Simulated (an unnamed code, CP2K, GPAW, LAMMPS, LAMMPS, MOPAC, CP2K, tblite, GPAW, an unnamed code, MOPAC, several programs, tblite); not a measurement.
# What cheap methods get right for Si

Aim: run Si through methods of unlike cost and see what each gets, and at what price.

Program: LAMMPS, MOPAC, CP2K, tblite, GPAW, the unnamed code (versions at each run). Level of theory: no spin polarisation, static lattice; gaps from single points on the cell relaxed beforehand with r²SCAN. These are calculated values, not measurements.

8 further runs of the same task are left out: 8 set aside as unsound or not needed.

## Step 1: Starting point

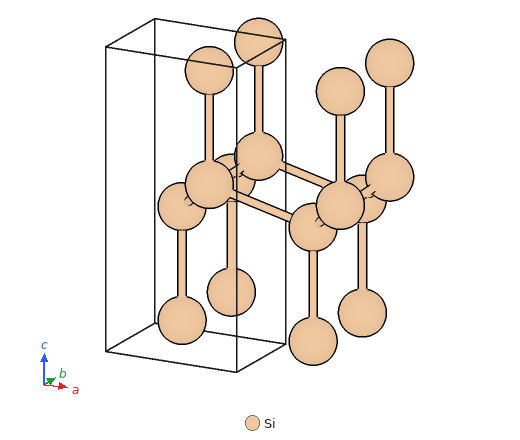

The starting structure, seen slightly off an axis (silicon light orange). 2×2×1 cells are drawn.

Coordinates:

```cif
data_structure
_symmetry_space_group_name_H-M 'P 1'
_symmetry_Int_Tables_number 1
_cell_length_a 3.8321
_cell_length_b 3.8321
_cell_length_c 6.3412
_cell_angle_alpha 90.000
_cell_angle_beta 90.000
_cell_angle_gamma 120.000
_cell_volume 80.65
loop_
_atom_site_label
_atom_site_type_symbol
_atom_site_fract_x
_atom_site_fract_y
_atom_site_fract_z
_atom_site_occupancy
Si1 Si 0.33333 0.66667 0.06306 1
Si2 Si 0.66667 0.33333 0.56306 1
Si3 Si 0.33333 0.66667 0.43694 1
Si4 Si 0.66667 0.33333 0.93694 1
```

The structure type (database structure) is imposed and need not be the compound's stable one.

## Step 2: Si.edip (force field, LAMMPS 22 Jul 2025 update 4)

A classical potential has no electrons, so it gives no gap; it was fitted to a limited set of data, and other properties can be far off.

File data.lmp:

```
crystal

4 atoms
1 atom types

0.0 3.83211679 xlo xhi
0.0 3.31871049 ylo yhi
0.0 6.34123869 zlo zhi
-1.91605840 0.00000000 0.00000000 xy xz yz

Masses

1 28.0850

Atoms

1 1 -0.00000000 2.21247366 0.39988641
2 1 1.91605840 1.10623683 3.57050575
3 1 -0.00000000 2.21247366 2.77073294
4 1 1.91605840 1.10623683 5.94135229
```

File in.lmp:

```
units metal
boundary p p p
atom_style atomic
read_data data.lmp
pair_style edip
pair_coeff * * Si.edip Si
thermo_style custom step pe press pxx pyy pzz pyz pxz pxy vol fmax
thermo_modify format float %.8f
dump 1 all custom 1 dump.lmp id type x y z fx fy fz
dump_modify 1 sort id format float %.8f
run 0
```

Command:

```console
lmp -in in.lmp -log none -nocite
```

The program printed:

```text
using 1 OpenMP thread(s) per MPI task
Reading data file ...
  triclinic box = (0 0 0) to (3.8321168 3.3187105 6.3412387) with tilt (-1.9160584 0 0)
WARNING: Triclinic box skew is large. LAMMPS will run inefficiently. (src/src/domain.cpp:221)
  1 by 1 by 1 MPI processor grid
  reading atoms ...
  4 atoms
  read_data CPU = 0.001 seconds
WARNING: No fixes with time integration, atoms won't move
Neighbor list info ...
  max neighbors/atom: 2000, page size: 100000
  master list distance cutoff = 5.121382
  ghost atom cutoff = 5.121382
  binsize = 2.560691, bins = 3 2 3
  1 neighbor lists, perpetual/occasional/extra = 1 0 0
  (1) pair edip, perpetual
      attributes: full, newton on
      pair build: full/bin/atomonly
      stencil: full/bin/3d
      bin: standard
Setting up Verlet run ...
  Unit style    : metal
  Current step  : 0
  Time step     : 0.001
Per MPI rank memory allocation (min/avg/max) = 3.076 | 3.076 | 3.076 Mbytes
   Step         PotEng         Press           Pxx            Pyy            Pzz            Pyz            Pxz            Pxy           Volume          Fmax
         0  -18.59396037 -7219.69801884 479.42692511 479.42715318 -22617.94813481 0.00000000 0.00000000 0.00283494 80.64588371 0.07637199
Loop time of 2.266e-06 on 1 procs for 0 steps with 4 atoms

44.1% CPU use with 1 MPI tasks x 1 OpenMP threads

MPI task timing breakdown:
Section |  min time  |  avg time  |  max time  |%varavg| %total
---------------------------------------------------------------
Pair    | 0          | 0          | 0          |   0.0 |  0.00
Neigh   | 0          | 0          | 0          |   0.0 |  0.00
Comm    | 0          | 0          | 0          |   0.0 |  0.00
Output  | 0          | 0          | 0          |   0.0 |  0.00
Modify  | 0          | 0          | 0          |   0.0 |  0.00
Other   |            | 2.266e-06  |            |       |100.00

Nlocal:              4 ave           4 max           4 min
Histogram: 1 0 0 0 0 0 0 0 0 0
Nghost:            156 ave         156 max         156 min
Histogram: 1 0 0 0 0 0 0 0 0 0
Neighs:              0 ave           0 max           0 min
Histogram: 1 0 0 0 0 0 0 0 0 0
FullNghs:          104 ave         104 max         104 min
Histogram: 1 0 0 0 0 0 0 0 0 0

Total # of neighbors = 104
Ave neighs/atom = 26
Neighbor list builds = 0
Dangerous builds = 0
```

Wall time 0.15 s (1 thread of Arm Neoverse V1, shared host); peak memory 0.046 GiB.

Pressure -0.7 GPa.

## Step 3: Si.edip: relaxing cell and atoms

data.lmp is that of step 2.

File in.lmp:

```
units metal
boundary p p p
atom_style atomic
read_data data.lmp
pair_style edip
pair_coeff * * Si.edip Si
thermo_style custom step pe press pxx pyy pzz pyz pxz pxy vol fmax
thermo_modify format float %.8f
dump 1 all custom 10 dump.lmp id type x y z fx fy fz
dump_modify 1 sort id format float %.8f
thermo 10
fix 1 all box/relax tri 0.0 vmax 0.001
min_style cg
minimize 0.0 1.0e-6 400 4000
minimize 0.0 1.0e-6 400 4000
unfix 1
undump 1
write_dump all custom end.lmp id type x y z modify sort id format float %.8f
run 0
```

Command:

```console
lmp -in in.lmp -log none -nocite
```

The program printed:

```text
using 1 OpenMP thread(s) per MPI task
Reading data file ...
  triclinic box = (0 0 0) to (3.8321168 3.3187105 6.3412387) with tilt (-1.9160584 0 0)
WARNING: Triclinic box skew is large. LAMMPS will run inefficiently. (src/src/domain.cpp:221)
  1 by 1 by 1 MPI processor grid
  reading atoms ...
  4 atoms
  read_data CPU = 0.000 seconds
Neighbor list info ...
  max neighbors/atom: 2000, page size: 100000
  master list distance cutoff = 5.121382
  ghost atom cutoff = 5.121382
  binsize = 2.560691, bins = 3 2 3
  1 neighbor lists, perpetual/occasional/extra = 1 0 0
  (1) pair edip, perpetual
      attributes: full, newton on
      pair build: full/bin/atomonly
      stencil: full/bin/3d
      bin: standard
Setting up cg style minimization ...
  Unit style    : metal
  Current step  : 0
WARNING: Energy due to 6 extra global DOFs will be included in minimizer energies
 (src/src/min.cpp:222)
Per MPI rank memory allocation (min/avg/max) = 4.201 | 4.201 | 4.201 Mbytes
   Step         PotEng         Press           Pxx            Pyy            Pzz            Pyz            Pxz            Pxy           Volume          Fmax
         0  -18.59396037 -7219.69801884 479.42692511 479.42715318 -22617.94813481 0.00000000 0.00000000 0.00283494 80.64588371 0.07637199
        10  -18.59966565 -52.85349189 133.38722219 133.29604796 -425.24374582 -0.00000000 0.00000000 -198.52460306 80.07799735 0.03963263
        16  -18.59981522 -9.83333879 -11.56959798 -11.56645682 -6.36396156 0.00000000 0.00000000 -3.42212818 80.07430406 0.00012067
Loop time of 0.000381883 on 1 procs for 16 steps with 4 atoms

100.3% CPU use with 1 MPI tasks x 1 OpenMP threads

Minimization stats:
  Stopping criterion = linesearch alpha is zero
  Energy initial, next-to-last, final =
     -18.5939603661152  -18.5998152150309  -18.5998152150309
  Force two-norm initial, final = 1.1491867 0.00095202663
  Force max component initial, final = 1.1384791 0.00057704896
  Final line search alpha, max atom move = 0.0078125 4.508195e-06
  Iterations, force evaluations = 16 35

MPI task timing breakdown:
Section |  min time  |  avg time  |  max time  |%varavg| %total
---------------------------------------------------------------
Pair    | 0.00010076 | 0.00010076 | 0.00010076 |   0.0 | 26.39
Neigh   | 0          | 0          | 0          |   0.0 |  0.00
Comm    | 4.7224e-05 | 4.7224e-05 | 4.7224e-05 |   0.0 | 12.37
Output  | 4.1226e-05 | 4.1226e-05 | 4.1226e-05 |   0.0 | 10.80
Modify  | 0          | 0          | 0          |   0.0 |  0.00
Other   |            | 0.0001927  |            |       | 50.45

Nlocal:              4 ave           4 max           4 min
Histogram: 1 0 0 0 0 0 0 0 0 0
Nghost:            156 ave         156 max         156 min
Histogram: 1 0 0 0 0 0 0 0 0 0
Neighs:              0 ave           0 max           0 min
Histogram: 1 0 0 0 0 0 0 0 0 0
FullNghs:          104 ave         104 max         104 min
Histogram: 1 0 0 0 0 0 0 0 0 0

Total # of neighbors = 104
Ave neighs/atom = 26
Neighbor list builds = 0
Dangerous builds = 0
Setting up cg style minimization ...
  Unit style    : metal
  Current step  : 16
WARNING: Energy due to 6 extra global DOFs will be included in minimizer energies
 (src/src/min.cpp:222)
Per MPI rank memory allocation (min/avg/max) = 5.451 | 5.451 | 5.451 Mbytes
   Step         PotEng         Press           Pxx            Pyy            Pzz            Pyz            Pxz            Pxy           Volume          Fmax
        16  -18.59981522 -9.83333879 -11.56959798 -11.56645682 -6.36396156 -0.00000000 0.00000000 -3.42212818 80.07430406 0.00012067
        17  -18.59981522 -9.83333879 -11.56959798 -11.56645682 -6.36396156 -0.00000000 0.00000000 -3.42212818 80.07430406 0.00012067
Loop time of 0.000140832 on 1 procs for 1 steps with 4 atoms

100.1% CPU use with 1 MPI tasks x 1 OpenMP threads

Minimization stats:
  Stopping criterion = linesearch alpha is zero
  Energy initial, next-to-last, final =
     -18.5998152150309  -18.5998152150309  -18.5998152150309
  Force two-norm initial, final = 0.00095233977 0.00095233977
  Force max component initial, final = 0.00057823062 0.00057823062
  Final line search alpha, max atom move = 0.0078125 4.5174267e-06
  Iterations, force evaluations = 1 15

MPI task timing breakdown:
Section |  min time  |  avg time  |  max time  |%varavg| %total
---------------------------------------------------------------
Pair    | 4.3103e-05 | 4.3103e-05 | 4.3103e-05 |   0.0 | 30.61
Neigh   | 0          | 0          | 0          |   0.0 |  0.00
Comm    | 1.083e-05  | 1.083e-05  | 1.083e-05  |   0.0 |  7.69
Output  | 0          | 0          | 0          |   0.0 |  0.00
Modify  | 0          | 0          | 0          |   0.0 |  0.00
Other   |            | 8.69e-05   |            |       | 61.70

Nlocal:              4 ave           4 max           4 min
Histogram: 1 0 0 0 0 0 0 0 0 0
Nghost:            156 ave         156 max         156 min
Histogram: 1 0 0 0 0 0 0 0 0 0
Neighs:              0 ave           0 max           0 min
Histogram: 1 0 0 0 0 0 0 0 0 0
FullNghs:          104 ave         104 max         104 min
Histogram: 1 0 0 0 0 0 0 0 0 0

Total # of neighbors = 104
Ave neighs/atom = 26
Neighbor list builds = 0
Dangerous builds = 0
WARNING: No fixes with time integration, atoms won't move
Setting up Verlet run ...
  Unit style    : metal
  Current step  : 17
  Time step     : 0.001
Per MPI rank memory allocation (min/avg/max) = 3.076 | 3.076 | 3.076 Mbytes
   Step         PotEng         Press           Pxx            Pyy            Pzz            Pyz            Pxz            Pxy           Volume          Fmax
        17  -18.59981522 -9.83333879 -11.56959798 -11.56645682 -6.36396156 0.00000000 0.00000000 -3.42212818 80.07430406 0.00012067
Loop time of 1.322e-06 on 1 procs for 0 steps with 4 atoms

0.0% CPU use with 1 MPI tasks x 1 OpenMP threads

MPI task timing breakdown:
Section |  min time  |  avg time  |  max time  |%varavg| %total
---------------------------------------------------------------
Pair    | 0          | 0          | 0          |   0.0 |  0.00
Neigh   | 0          | 0          | 0          |   0.0 |  0.00
Comm    | 0          | 0          | 0          |   0.0 |  0.00
Output  | 0          | 0          | 0          |   0.0 |  0.00
Modify  | 0          | 0          | 0          |   0.0 |  0.00
Other   |            | 1.322e-06  |            |       |100.00

Nlocal:              4 ave           4 max           4 min
Histogram: 1 0 0 0 0 0 0 0 0 0
Nghost:            156 ave         156 max         156 min
Histogram: 1 0 0 0 0 0 0 0 0 0
Neighs:              0 ave           0 max           0 min
Histogram: 1 0 0 0 0 0 0 0 0 0
FullNghs:          104 ave         104 max         104 min
Histogram: 1 0 0 0 0 0 0 0 0 0

Total # of neighbors = 104
Ave neighs/atom = 26
Neighbor list builds = 0
Dangerous builds = 0
```

Run time: 0.15 s. Hardware: 1 thread of Arm Neoverse V1, shared host; peak memory 0.047 GiB.

The volume goes from 20.16 to 20.02 Å³ an atom.

Further single points at scaled volumes (its own cell, shape and fractional coordinates held; logs not shown):

| volume (Å³/atom) | energy (meV/atom, from the lowest) |
| --- | --- |
| 18.82 | 23.2 |
| 19.42 | 5.7 |
| 20.02 | 0.0 |
| 20.62 | 5.6 |
| 21.22 | 22.1 |

A third-order Birch-Murnaghan fit gives V₀ = 20.02 Å³ an atom and B₀ = 101 GPa, with shape and fractional coordinates held.

## Step 4: Si.sw (force field, LAMMPS 22 Jul 2025 update 4)

data.lmp is that of step 3.

File in.lmp:

```
units metal
boundary p p p
atom_style atomic
read_data data.lmp
pair_style sw
pair_coeff * * Si.sw Si
thermo_style custom step pe press pxx pyy pzz pyz pxz pxy vol fmax
thermo_modify format float %.8f
dump 1 all custom 1 dump.lmp id type x y z fx fy fz
dump_modify 1 sort id format float %.8f
run 0
```

Command:

```console
lmp -in in.lmp -log none -nocite
```

The program printed:

```text
using 1 OpenMP thread(s) per MPI task
Reading data file ...
  triclinic box = (0 0 0) to (3.8321168 3.3187105 6.3412387) with tilt (-1.9160584 0 0)
WARNING: Triclinic box skew is large. LAMMPS will run inefficiently. (src/src/domain.cpp:221)
  1 by 1 by 1 MPI processor grid
  reading atoms ...
  4 atoms
  read_data CPU = 0.001 seconds
WARNING: No fixes with time integration, atoms won't move
Neighbor list info ...
  max neighbors/atom: 2000, page size: 100000
  master list distance cutoff = 5.77118
  ghost atom cutoff = 5.77118
  binsize = 2.88559, bins = 2 2 3
  1 neighbor lists, perpetual/occasional/extra = 1 0 0
  (1) pair sw, perpetual
      attributes: full, newton on
      pair build: full/bin/atomonly
      stencil: full/bin/3d
      bin: standard
Setting up Verlet run ...
  Unit style    : metal
  Current step  : 0
  Time step     : 0.001
Per MPI rank memory allocation (min/avg/max) = 3.075 | 3.075 | 3.075 Mbytes
   Step         PotEng         Press           Pxx            Pyy            Pzz            Pyz            Pxz            Pxy           Volume          Fmax
         0  -17.34125833 -6897.47453195 132.50031705 132.50052606 -20957.42443896 -0.00000000 0.00000000 0.00289222 80.64588371 0.10471112
Loop time of 2.489e-06 on 1 procs for 0 steps with 4 atoms

80.4% CPU use with 1 MPI tasks x 1 OpenMP threads

MPI task timing breakdown:
Section |  min time  |  avg time  |  max time  |%varavg| %total
---------------------------------------------------------------
Pair    | 0          | 0          | 0          |   0.0 |  0.00
Neigh   | 0          | 0          | 0          |   0.0 |  0.00
Comm    | 0          | 0          | 0          |   0.0 |  0.00
Output  | 0          | 0          | 0          |   0.0 |  0.00
Modify  | 0          | 0          | 0          |   0.0 |  0.00
Other   |            | 2.489e-06  |            |       |100.00

Nlocal:              4 ave           4 max           4 min
Histogram: 1 0 0 0 0 0 0 0 0 0
Nghost:            246 ave         246 max         246 min
Histogram: 1 0 0 0 0 0 0 0 0 0
Neighs:              0 ave           0 max           0 min
Histogram: 1 0 0 0 0 0 0 0 0 0
FullNghs:          152 ave         152 max         152 min
Histogram: 1 0 0 0 0 0 0 0 0 0

Total # of neighbors = 152
Ave neighs/atom = 38
Neighbor list builds = 0
Dangerous builds = 0
```

Run time: 0.24 s. Hardware: 1 thread of Arm Neoverse V1, shared host; peak memory 0.029 GiB.

Pressure -0.7 GPa.

(Continued in part 2 of 4.)
